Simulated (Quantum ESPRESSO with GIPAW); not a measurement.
# ¹H MAS NMR of LiOH·H₂O from first principles

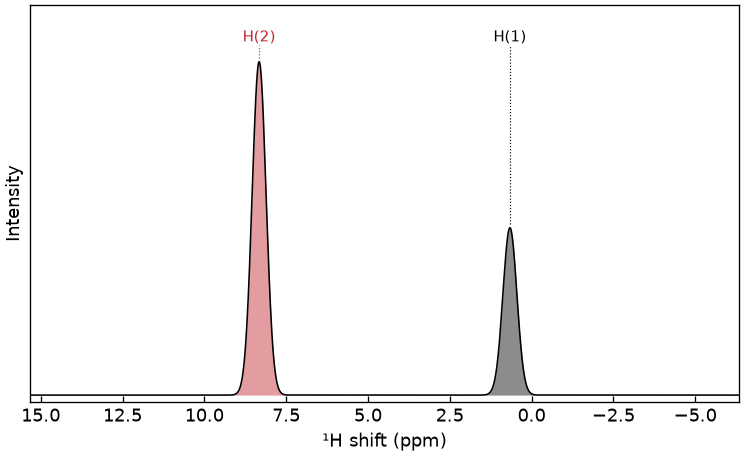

LiOH·H₂O (space group C2/m, No. 12). Shieldings were computed by the GIPAW method with PBEsol in Quantum ESPRESSO, after the atoms had been relaxed in the given cell. Shifts (zero: tetramethylsilane) follow from the shieldings by a line fitted to 11 measured values of other solids, which scatter about it by 0.6 ppm. The spectrum is drawn from the tensors for spinning at 50 kHz in 11.7 T, with lines 0.50 ppm wide; couplings between nuclei are left out.

| site | neighbours | atoms in the computed cell | shift (ppm) |
| --- | --- | --- | --- |
| H(2) | one O at 1.03 Å, with a hydrogen bond to O at 1.61 Å | 4 | 8.33 |
| H(1) | one O at 0.98 Å, with a hydrogen bond to O at 2.22 Å | 2 | 0.66 |

The areas stand as 2 : 1, as the numbers of atoms on the sites do. H(1) is the most shielded site and therefore stands farthest to the right.

Wall times in the study that this comes from, which may hold more runs than are used here (PBEsol, LiH3O2, 12 atoms, k-mesh 4×4×6, cutoff 55 Ry), all on 4 MPI ranks of Arm Neoverse V2, shared host:

| program | run | wall time |
| --- | --- | --- |
| Quantum ESPRESSO's pw.x | SCF | 58 s |
| Quantum ESPRESSO's gipaw.x | NMR shieldings | 7 min |

Each time is that of one step. Some steps read the files of earlier runs, which need not all be listed here.

[This study's Quantum ESPRESSO runs used a patched development version (8.0dev).]
